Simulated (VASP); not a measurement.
# A VASP study of Mg3Sb2 (PBE): structure first, properties next, part 4 of 5

How well does PBE reproduce what experiment finds for Mg3Sb2? The cell is relaxed first, and properties follow on it. The start is a cell from a database of measured crystal structures.

VASP 6.6.1; PBE; plane waves and PAW (Mg, Sb).

Still holding for the runs below: The gap is under twice the smearing width, so the edge states are partly filled and the run can't tell a small gap from a semimetal.

So far, gap on the k-mesh (eV): step 2 (full relaxation (PBE)) 0.199; step 3 (second relaxation) 0.199; step 4 (density, ELF and potential (PBE)) 0.199; step 6 (density of states (PBE)) 0.189; step 7 (vibrations at Γ (PBE)) 0.223.

The database entry behind the starting cell differs from later determinations by our own check (about 0.5 % long), so it need not match the best structure at ambient conditions.

## 8. Volume scan with PBE, volume scale 0.94

An equation of state needs energies on both sides of the minimum, all on one mesh and cutoff.

File INCAR:

```
SYSTEM = Mg3Sb2
PREC = Accurate
ENCUT = 400
EDIFF = 1E-06
NELM = 100
ISMEAR = 1
SIGMA = 0.2
LREAL = .FALSE.
ALGO = Normal
GGA = PE
NBANDS = 14
LORBIT = 11
LWAVE = .FALSE.
LCHARG = .FALSE.
KPAR = 4
ISIF = 2
```

File POSCAR:

```
Mg3Sb2
1.0
    4.5018656547      0.0000000000      0.0000000000
   -2.2509328274      3.8987300214      0.0000000000
    0.0000000000      0.0000000000      7.1260447439
Mg Sb
3 2
Direct
    0.3333333333      0.6666666667      0.6322484047
    0.6666666667      0.3333333333      0.3677515953
    0.0000000000      0.0000000000      0.0000000000
    0.3333333333      0.6666666667      0.2255590137
    0.6666666667      0.3333333333      0.7744409863
```

File KPOINTS:

```
Automatic mesh
0
Gamma
6 6 3
0 0 0
```

The projector-augmented-wave data sets are Mg and Sb (PBE family, release 64).

The run is started by

```bash
$ mpirun -np 4 vasp_std
```

The program printed:

```text
[... set-up lines as in an earlier step ...]
 entering main loop
       N       E                     dE             d eps       ncg     rms          rms(c)
DAV:   1     0.391050321354E+02    0.39105E+02   -0.44408E+03   476   0.694E+02
DAV:   2    -0.121923426285E+02   -0.51297E+02   -0.46590E+02   602   0.115E+02
DAV:   3    -0.150718200959E+02   -0.28795E+01   -0.28184E+01   638   0.285E+01
DAV:   4    -0.151079279519E+02   -0.36108E-01   -0.36077E-01   560   0.380E+00
DAV:   5    -0.151085126906E+02   -0.58474E-03   -0.58473E-03   632   0.553E-01    0.454E+00
DAV:   6    -0.146420515684E+02    0.46646E+00   -0.54958E-01   566   0.320E+00    0.282E+00
DAV:   7    -0.145420249551E+02    0.10003E+00   -0.42546E-01   602   0.290E+00    0.106E+00
DAV:   8    -0.145411025804E+02    0.92237E-03   -0.22407E-02   524   0.834E-01    0.602E-02
DAV:   9    -0.145410587130E+02    0.43867E-04   -0.54592E-04   632   0.163E-01    0.363E-02
DAV:  10    -0.145411065812E+02   -0.47868E-04   -0.74601E-05   560   0.515E-02    0.113E-02
DAV:  11    -0.145411171726E+02   -0.10591E-04   -0.17700E-05   554   0.232E-02    0.608E-03
DAV:  12    -0.145411179973E+02   -0.82470E-06   -0.37430E-06   590   0.939E-03
   1 F= -.14541118E+02 E0= -.14541846E+02  d E =0.218304E-02
```

The job ended after 7.2 s (4 MPI ranks of Intel Xeon Platinum 8488C (Sapphire Rapids), shared host; peak memory 0.76 GiB).

OUTCAR, selected parts (step 8):

```text
   ENCUT  =  400.0 eV  29.40 Ry    5.42 a.u.   7.34  7.34 11.62*2*pi/ulx,y,z

   NELECT =      16.0000    total number of electrons

 E-fermi :   4.9826

 k-point     1 :       0.0000    0.0000    0.0000
  band No.  band energies     occupation
    ...
      4       3.7207      2.00000
      5       3.7207      2.00000
      6       4.4656      2.00157
      7       4.4656      2.00157
      8       4.8915      1.68958
      9       6.1865     -0.00000
     10       6.2287     -0.00000
     11       7.9421     -0.00000
     12       7.9421     -0.00000
     13       8.7312     -0.00000
    ...

  Total        2.4891015      2.4891015      2.3580893     -0.0000000      0.0000000     -0.0000000
  in kB       31.8851853     31.8851853     30.2069307     -0.0000000      0.0000000     -0.0000000
  external PRESSURE =      31.3257671 kB  Pullay stress =       0.0000000 kB

 POSITION                                       TOTAL-FORCE (eV/Angst)
 -----------------------------------------------------------------------------------
     -0.00000      2.59915      4.50543         0.000000     -0.000000     -0.021093
      2.25093      1.29958      2.62061        -0.000000      0.000000      0.021093
      0.00000      0.00000      0.00000         0.000000      0.000000      0.000000
     -0.00000      2.59915      1.60734         0.000000     -0.000000     -0.145314
      2.25093      1.29958      5.51870        -0.000000      0.000000      0.145314
 -----------------------------------------------------------------------------------
    total drift:                               -0.000000      0.000000     -0.000000

  FREE ENERGIE OF THE ION-ELECTRON SYSTEM (eV)
  ---------------------------------------------------
  free  energy   TOTEN  =       -14.5411179973 eV

  energy  without entropy=      -14.5433010344  energy(sigma->0) =      -14.54184568

[... 3 parts as in an earlier step ...]

[... 13 further parts left out ...]
```

The scan keeps the cell's shape and the fractional positions fixed.

Numbers from this step:

```yaml
electronic_steps: 12
irreducible_k_points: 17
free_energy_toten: -14.54 eV
energy_at_zero_smearing: -14.54 eV
fermi_energy: 4.983 eV
pressure: 3.133 GPa
conduction_bottom_at_k: 0.3333, 0.3333, 0
gap_on_the_k_mesh: 0.1731 eV
least_direct_gap_on_the_k_mesh: 1.295 eV
```

Force by atom:

| atom | x (eV/Å) | y (eV/Å) | z (eV/Å) | size |
| --- | --- | --- | --- | --- |
| Mg1 | 0.000 | 0.000 | -0.021 | 0.021 |
| Mg2 | 0.000 | 0.000 | 0.021 | 0.021 |
| Mg3 | 0.000 | 0.000 | 0.000 | 0.000 |
| Sb4 | 0.000 | 0.000 | -0.145 | 0.145 |
| Sb5 | 0.000 | 0.000 | 0.145 | 0.145 |

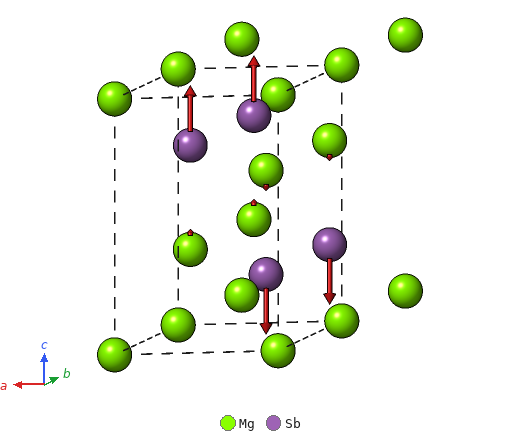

Force as arrows, the longest 0.145 eV/Å. 1×2×1 cells are drawn. Some periodic images of atoms are drawn too.

The pressure here is 3.13 GPa.

## 9. Volume scan with PBE, volume scale 0.96

INCAR is that of step 8.

Changes to POSCAR since step 8:

```diff
@@ -2,5 +2,5 @@
 1.0
-    4.5018656547      0.0000000000      0.0000000000
-   -2.2509328274      3.8987300214      0.0000000000
-    0.0000000000      0.0000000000      7.1260447439
+    4.5335699785      0.0000000000      0.0000000000
+   -2.2667849893      3.9261867712      0.0000000000
+    0.0000000000      0.0000000000      7.1762298110
 Mg Sb
```

KPOINTS is that of step 8.

The run is started by

```bash
$ mpirun -np 4 vasp_std
```

The program printed:

```text
[... set-up lines as in an earlier step ...]
 entering main loop
       N       E                     dE             d eps       ncg     rms          rms(c)
DAV:   1     0.392332999477E+02    0.39233E+02   -0.45415E+03   476   0.699E+02
DAV:   2    -0.120174882261E+02   -0.51251E+02   -0.46045E+02   614   0.114E+02
DAV:   3    -0.151230282920E+02   -0.31055E+01   -0.30635E+01   626   0.300E+01
DAV:   4    -0.151622923114E+02   -0.39264E-01   -0.39257E-01   590   0.403E+00
DAV:   5    -0.151629346499E+02   -0.64234E-03   -0.64232E-03   620   0.593E-01    0.448E+00
DAV:   6    -0.146854819046E+02    0.47745E+00   -0.56747E-01   584   0.324E+00    0.276E+00
DAV:   7    -0.145844510507E+02    0.10103E+00   -0.42894E-01   608   0.289E+00    0.105E+00
DAV:   8    -0.145835905102E+02    0.86054E-03   -0.22933E-02   524   0.841E-01    0.624E-02
DAV:   9    -0.145835216657E+02    0.68845E-04   -0.61205E-04   644   0.170E-01    0.387E-02
DAV:  10    -0.145835730158E+02   -0.51350E-04   -0.79914E-05   554   0.532E-02    0.123E-02
DAV:  11    -0.145835872796E+02   -0.14264E-04   -0.22650E-05   524   0.258E-02    0.673E-03
DAV:  12    -0.145835879946E+02   -0.71507E-06   -0.49654E-06   632   0.106E-02
   1 F= -.14583588E+02 E0= -.14584256E+02  d E =0.200487E-02
```

The job ended after 7.8 s (4 MPI ranks; peak memory 0.76 GiB; 29 s of CPU time).

Parts of OUTCAR (step 9):

```text
   ENCUT  =  400.0 eV  29.40 Ry    5.42 a.u.   7.39  7.39 11.70*2*pi/ulx,y,z

   NELECT =      16.0000    total number of electrons

 E-fermi :   4.7911

 k-point     1 :       0.0000    0.0000    0.0000
  band No.  band energies     occupation
    ...
      4       3.5658      2.00000
      5       3.5658      2.00000
      6       4.2924      2.00238
      7       4.2924      2.00238
      8       4.7056      1.65534
      9       5.9284     -0.00000
     10       5.9605     -0.00000
     11       7.7480     -0.00000
     12       7.7480     -0.00000
     13       8.5370     -0.00000
    ...

  Total        1.6133767      1.6133767      1.5223860     -0.0000000      0.0000000      0.0000000
  in kB       20.2366561     20.2366561     19.0953549     -0.0000000      0.0000000      0.0000000
  external PRESSURE =      19.8562224 kB  Pullay stress =       0.0000000 kB

 POSITION                                       TOTAL-FORCE (eV/Angst)
 -----------------------------------------------------------------------------------
     -0.00000      2.61746      4.53716        -0.000000     -0.000000     -0.014270
      2.26678      1.30873      2.63907         0.000000      0.000000      0.014270
      0.00000      0.00000      0.00000         0.000000      0.000000     -0.000000
     -0.00000      2.61746      1.61866         0.000000      0.000000     -0.091870
      2.26678      1.30873      5.55757        -0.000000     -0.000000      0.091870
 -----------------------------------------------------------------------------------
    total drift:                               -0.000000      0.000000     -0.000000

  FREE ENERGIE OF THE ION-ELECTRON SYSTEM (eV)
  ---------------------------------------------------
  free  energy   TOTEN  =       -14.5835879946 eV

  energy  without entropy=      -14.5855928685  energy(sigma->0) =      -14.58425629

[... 3 parts as in an earlier step ...]

[... 13 further parts left out ...]
```

This step gave:

| Quantity | Value |
| --- | --- |
| free energy (TOTEN) | -14.58 eV |
| energy at zero smearing | -14.58 eV |
| Fermi energy | 4.791 eV |
| pressure | 1.986 GPa |
| gap on the k-mesh | 0.1998 eV |
| least direct gap on the k-mesh | 1.223 eV |

Force by atom:

| atom | x (eV/Å) | y (eV/Å) | z (eV/Å) | size |
| --- | --- | --- | --- | --- |
| Mg1 | 0.0000 | 0.0000 | -0.0143 | 0.0143 |
| Mg2 | 0.0000 | 0.0000 | 0.0143 | 0.0143 |
| Mg3 | 0.0000 | 0.0000 | 0.0000 | 0.0000 |
| Sb4 | 0.0000 | 0.0000 | -0.0919 | 0.0919 |
| Sb5 | 0.0000 | 0.0000 | 0.0919 | 0.0919 |

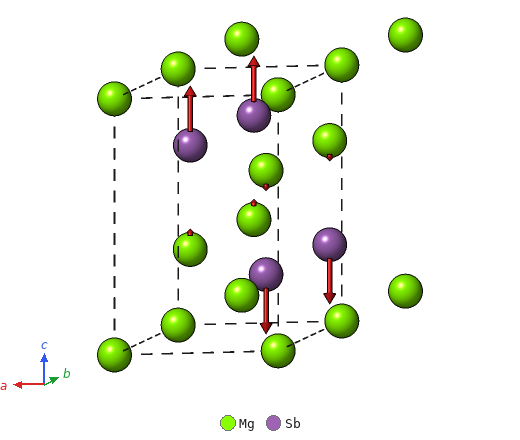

Force as arrows, the longest 0.0919 eV/Å. 1×2×1 cells are drawn. Some periodic images of atoms are drawn too.

The pressure falls from 3.13 to 1.99 GPa.

## 10. Volume scan with PBE, volume scale 0.98

INCAR is that of step 9.

Changes to POSCAR since step 9:

```diff
@@ -2,5 +2,5 @@
 1.0
-    4.5335699785      0.0000000000      0.0000000000
-   -2.2667849893      3.9261867712      0.0000000000
-    0.0000000000      0.0000000000      7.1762298110
+    4.5648369664      0.0000000000      0.0000000000
+   -2.2824184833      3.9532647770      0.0000000000
+    0.0000000000      0.0000000000      7.2257226151
 Mg Sb
```

KPOINTS is that of step 9.

The run is started by

```bash
$ mpirun -np 4 vasp_std
```

The program printed:

```text
[... set-up lines as in an earlier step ...]
 entering main loop
       N       E                     dE             d eps       ncg     rms          rms(c)
DAV:   1     0.352841352738E+02    0.35284E+02   -0.44012E+03   476   0.692E+02
DAV:   2    -0.125666091579E+02   -0.47851E+02   -0.43417E+02   582   0.109E+02
DAV:   3    -0.151679120070E+02   -0.26013E+01   -0.25686E+01   608   0.276E+01
DAV:   4    -0.151990684492E+02   -0.31156E-01   -0.31157E-01   602   0.366E+00
[...]
DAV:  10    -0.146079394495E+02   -0.54212E-04   -0.85746E-05   560   0.550E-02    0.125E-02
DAV:  11    -0.146079560239E+02   -0.16574E-04   -0.25679E-05   518   0.272E-02    0.724E-03
DAV:  12    -0.146079566553E+02   -0.63140E-06   -0.58553E-06   644   0.115E-02
   1 F= -.14607957E+02 E0= -.14608623E+02  d E =0.199840E-02
```

Elapsed: 7.6 s, on 4 MPI ranks; peak memory 0.77 GiB; 28 s of CPU time.

OUTCAR, selected parts (step 10):

```text
  Total        0.7916109      0.7916109      0.7378805     -0.0000000      0.0000000      0.0000000
  in kB        9.7265736      9.7265736      9.0663850     -0.0000000      0.0000000      0.0000000
  external PRESSURE =       9.5065108 kB  Pullay stress =       0.0000000 kB

 POSITION                                       TOTAL-FORCE (eV/Angst)
 -----------------------------------------------------------------------------------
     -0.00000      2.63551      4.56845         0.000000     -0.000000     -0.007455
      2.28242      1.31775      2.65727        -0.000000      0.000000      0.007455
      0.00000      0.00000      0.00000        -0.000000      0.000000     -0.000000
     -0.00000      2.63551      1.62983        -0.000000      0.000000     -0.044365
      2.28242      1.31775      5.59590        -0.000000      0.000000      0.044365
 -----------------------------------------------------------------------------------
    total drift:                               -0.000000      0.000000     -0.000000

  FREE ENERGIE OF THE ION-ELECTRON SYSTEM (eV)
  ---------------------------------------------------
  free  energy   TOTEN  =       -14.6079566553 eV

  energy  without entropy=      -14.6099550552  energy(sigma->0) =      -14.60862279

[... 1 part as in an earlier step ...]

[... 2 further parts left out ...]
[key lines of the parts left out:]
E-fermi :   4.6010
```

The pressure falls from 1.99 to 0.95 GPa.

The run ends at a pressure of 0.95 GPa, with forces up to 0.044 eV/Å.

## 11. Volume scan with PBE, volume scale 1

INCAR is that of step 10.

Changes to POSCAR since step 10:

```diff
@@ -2,5 +2,5 @@
 1.0
-    4.5648369664      0.0000000000      0.0000000000
-   -2.2824184833      3.9532647770      0.0000000000
-    0.0000000000      0.0000000000      7.2257226151
+    4.5956813951      0.0000000000      0.0000000000
+   -2.2978406976      3.9799768358      0.0000000000
+    0.0000000000      0.0000000000      7.2745465462
 Mg Sb
```

KPOINTS is that of step 10.

The run is started by

```bash
$ mpirun -np 4 vasp_std
```

The program printed:

```text
[... set-up lines as in an earlier step ...]
 entering main loop
       N       E                     dE             d eps       ncg     rms          rms(c)
[... 12 cycles as in an earlier step ...]
   1 F= -.14615972E+02 E0= -.14616681E+02  d E =0.212777E-02
```

It took 8 s on 4 MPI ranks; peak memory 0.75 GiB; 29 s of CPU time.

From OUTCAR (step 11):

```text
[... 6 parts as in an earlier step ...]

[... 1 further part left out ...]
[key lines of the parts left out:]
E-fermi :   4.4133
```

The pressure falls from 0.95 to 0.02 GPa.

The run ends at a pressure of 0.02 GPa, with forces up to 0.0026 eV/Å.

## 12. Volume scan with PBE, volume scale 1.02

INCAR is that of step 11.

Changes to POSCAR since step 11:

```diff
@@ -2,5 +2,5 @@
 1.0
-    4.5956813951      0.0000000000      0.0000000000
-   -2.2978406976      3.9799768358      0.0000000000
-    0.0000000000      0.0000000000      7.2745465462
+    4.6261172582      0.0000000000      0.0000000000
+   -2.3130586292      4.0063350664      0.0000000000
+    0.0000000000      0.0000000000      7.3227237552
 Mg Sb
```

KPOINTS is that of step 11.

The run is started by

```bash
$ mpirun -np 4 vasp_std
```

The program printed:

```text
[... set-up lines as in an earlier step ...]
 entering main loop
       N       E                     dE             d eps       ncg     rms          rms(c)
DAV:   1     0.391773835957E+02    0.39177E+02   -0.44276E+03   476   0.694E+02
DAV:   2    -0.117604854668E+02   -0.50938E+02   -0.46130E+02   594   0.115E+02
DAV:   3    -0.151737820823E+02   -0.34133E+01   -0.32453E+01   636   0.293E+01
DAV:   4    -0.152259057145E+02   -0.52124E-01   -0.52113E-01   572   0.407E+00
[...]
DAV:  10    -0.146091959938E+02   -0.58966E-04   -0.96024E-05   584   0.577E-02    0.125E-02
DAV:  11    -0.146092157132E+02   -0.19719E-04   -0.29201E-05   506   0.289E-02    0.835E-03
DAV:  12    -0.146092162351E+02   -0.52193E-06   -0.66559E-06   620   0.123E-02
   1 F= -.14609216E+02 E0= -.14609990E+02  d E =0.232209E-02
```

The job ended after 7.6 s (4 MPI ranks; peak memory 0.77 GiB; 28 s of CPU time).

Parts of OUTCAR (step 12):

```text
  Total       -0.7084855     -0.7084855     -0.6906490      0.0000000      0.0000000      0.0000000
  in kB       -8.3638256     -8.3638256     -8.1532619      0.0000000      0.0000000      0.0000000
  external PRESSURE =      -8.2936377 kB  Pullay stress =       0.0000000 kB

 POSITION                                       TOTAL-FORCE (eV/Angst)
 -----------------------------------------------------------------------------------
     -0.00000      2.67089      4.62978         0.000000     -0.000000      0.000847
      2.31306      1.33545      2.69294         0.000000      0.000000     -0.000847
      0.00000      0.00000      0.00000        -0.000000      0.000000      0.000000
     -0.00000      2.67089      1.65171        -0.000000     -0.000000      0.046415
      2.31306      1.33545      5.67102        -0.000000      0.000000     -0.046415
 -----------------------------------------------------------------------------------
    total drift:                               -0.000000      0.000000     -0.000000

  FREE ENERGIE OF THE ION-ELECTRON SYSTEM (eV)
  ---------------------------------------------------
  free  energy   TOTEN  =       -14.6092162351 eV

  energy  without entropy=      -14.6115383298  energy(sigma->0) =      -14.60999027

[... 1 part as in an earlier step ...]

[... 2 further parts left out ...]
[key lines of the parts left out:]
E-fermi :   4.2291
```

The pressure falls from 0.02 to -0.83 GPa.

The run ends at a pressure of -0.83 GPa, with forces up to 0.046 eV/Å.

## 13. Volume scan with PBE, volume scale 1.04

INCAR is that of step 12.

Changes to POSCAR since step 12:

```diff
@@ -2,5 +2,5 @@
 1.0
-    4.6261172582      0.0000000000      0.0000000000
-   -2.3130586292      4.0063350664      0.0000000000
-    0.0000000000      0.0000000000      7.3227237552
+    4.6561578224      0.0000000000      0.0000000000
+   -2.3280789113      4.0323509582      0.0000000000
+    0.0000000000      0.0000000000      7.3702752418
 Mg Sb
```

KPOINTS is that of step 12.

The run is started by

```bash
$ mpirun -np 4 vasp_std
```

The program printed:

```text
[... set-up lines as in an earlier step ...]
 entering main loop
       N       E                     dE             d eps       ncg     rms          rms(c)
DAV:   1     0.385813375308E+02    0.38581E+02   -0.43807E+03   476   0.693E+02
DAV:   2    -0.120019494129E+02   -0.50583E+02   -0.45519E+02   600   0.111E+02
DAV:   3    -0.151726521990E+02   -0.31707E+01   -0.31259E+01   632   0.293E+01
DAV:   4    -0.152192266362E+02   -0.46574E-01   -0.46559E-01   590   0.412E+00
[...]
DAV:  10    -0.145890813055E+02   -0.60562E-04   -0.10160E-04   590   0.592E-02    0.124E-02
DAV:  11    -0.145891023828E+02   -0.21077E-04   -0.30363E-05   524   0.296E-02    0.925E-03
DAV:  12    -0.145891027868E+02   -0.40394E-06   -0.62870E-06   632   0.122E-02
   1 F= -.14589103E+02 E0= -.14589942E+02  d E =0.251824E-02
```

Wall time 8.2 s (4 MPI ranks); peak memory 0.77 GiB; 30 s of CPU time.

OUTCAR, selected parts (step 13):

```text
  Total       -1.3913079     -1.3913079     -1.3400756      0.0000000      0.0000000     -0.0000000
  in kB      -16.1088345    -16.1088345    -15.5156570      0.0000000      0.0000000     -0.0000000
  external PRESSURE =     -15.9111087 kB  Pullay stress =       0.0000000 kB

 POSITION                                       TOTAL-FORCE (eV/Angst)
 -----------------------------------------------------------------------------------
     -0.00000      2.68823      4.65984        -0.000000      0.000000      0.004933
      2.32808      1.34412      2.71043         0.000000     -0.000000     -0.004933
      0.00000      0.00000      0.00000        -0.000000      0.000000      0.000000
     -0.00000      2.68823      1.66243        -0.000000      0.000000      0.088066
      2.32808      1.34412      5.70784        -0.000000      0.000000     -0.088066
 -----------------------------------------------------------------------------------
    total drift:                               -0.000000      0.000000     -0.000000

  FREE ENERGIE OF THE ION-ELECTRON SYSTEM (eV)
  ---------------------------------------------------
  free  energy   TOTEN  =       -14.5891027868 eV

  energy  without entropy=      -14.5916210268  energy(sigma->0) =      -14.58994220

[... 1 part as in an earlier step ...]

[... 2 further parts left out ...]
[key lines of the parts left out:]
E-fermi :   4.0499
```

The pressure falls from -0.83 to -1.59 GPa.

The run ends at a pressure of -1.59 GPa, with forces up to 0.088 eV/Å.

(Part 4 of 5 ends here.)

[Lines on the potential files, build, host, timing and source positions are cut from VASP's logs without a mark.]

[Logs are printed without paths, hosts, clocks, repeated set-up lines and the standing remarks that a program may print on its own settings, such as how far it seeks lower states.]

[Hosts, paths, dates, database ids (printed as entryN), source tags and the programs' standing remarks are cut or masked in the printed files.]

[A measured line is paired with the nearest computed mode of its activity, which favours agreement.]

[In band tables of VASP the shares of atoms and orbitals are scaled to a sum of 1 inside the atoms' spheres.]
